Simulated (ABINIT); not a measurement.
# Phonon branches of Mg

Magnesium (Mg, space group P6₃/mmc, No. 194), with a = 3.187 Å and c = 5.130 Å. Frequencies computed with PBEsol in ABINIT by linear response on a 3 × 3 × 2 mesh of wavevectors (a plane-wave cutoff of 1034 eV and 12 × 12 × 6 k-points), at the computed lattice constants.

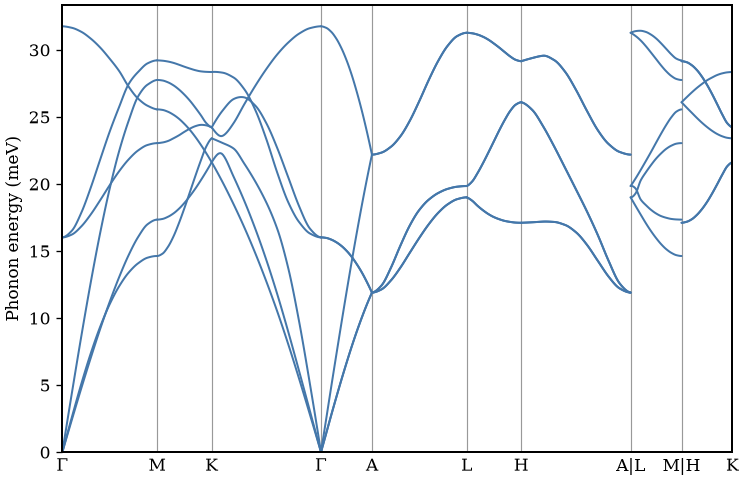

Six branches are drawn, three for each of the two atoms of the primitive cell. On the lines shown the spectrum ends at 31.8 meV, at Γ. Along Γ–A, for example, the two lowest branches coincide: they are the transverse acoustic pair, which reaches 11.9 meV at A. Next to Γ, towards M, the slopes of the three acoustic branches are 3.2, 3.5 and 5.8 km/s; these are the speeds of sound in that direction.

Wall times in the study that this comes from, which may hold more runs than are used here (ABINIT, PBEsol, Mg, 2 atoms, k-mesh 12×12×6, cutoff 38 Ha), on shared hosts:

| run | q-mesh | hardware | wall time |
| --- | --- | --- | --- |
| single point | – | 16 MPI ranks of Arm Neoverse V1 | 10 s |
| phonons by linear response | 3×3×2 | 16 MPI ranks of Arm Neoverse V1 | 11 min |
| phonon dispersion | 3×3×2 | 1 thread of Arm Neoverse V1 | 0.53 s |

Each time is that of one step. Some steps read the files of earlier runs, which need not all be listed here.
